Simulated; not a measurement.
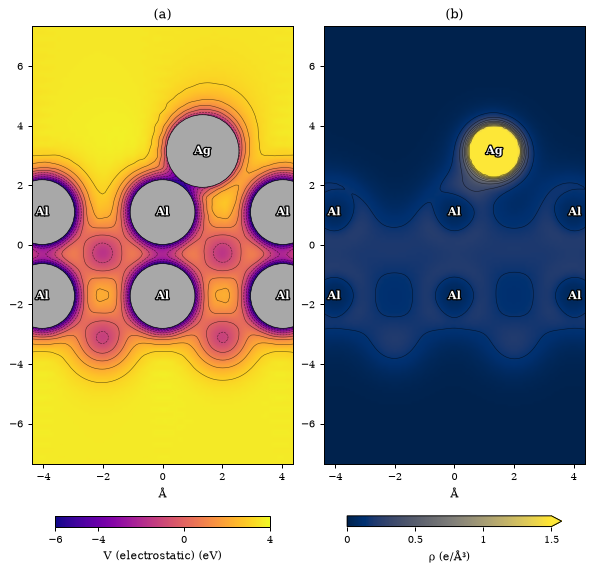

The picture shows: Al₁₆Ag (slab). (a) electrostatic potential energy of an electron; (b) valence electron density on the (100) plane of the calculation cell, a cut from vacuum to vacuum. Grey discs cover the atomic cores in the potential map.

A point of a scan over the structure, not its minimum; not relaxed (largest force 0.4 eV/Å); PAW files of the earlier set (soft_1); the program warned that a starting moment wasn't kept; spin-polarised, but the moments vanished.

The calculation used DFT PBE, scalar-relativistic, plane waves, PAW.

The density is the valence pseudo-density of a PAW calculation; it isn't the true density close to the nuclei.

What do the fields say about this system?

Answer.
- The section cuts through Al and Ag sites.
- Al–Ag (2.45 Å): ρ at the midpoint is about 0.42 e/Å³.
- Al–Al (2.81 Å): the density is about 0.21 e/Å³ at the midpoint.
- The density dies away to nearly zero in the vacuum.
- Outside the cores the potential energy rises away from the atoms and is highest in the vacuum; its zero is arbitrary.

Time and hardware: the PBE single point behind this (17 atoms in its input) took 50 s of wall time on one thread of AMD EPYC 9R45 (Zen 5), with a peak memory of 1.4 GiB. The command was `dft run input.yaml --threads 1 --pin off --max-ram 3072MiB --backend cpu --events-out ev --progress --plain --runs-dir out`. The host was shared, and the program was a development build.
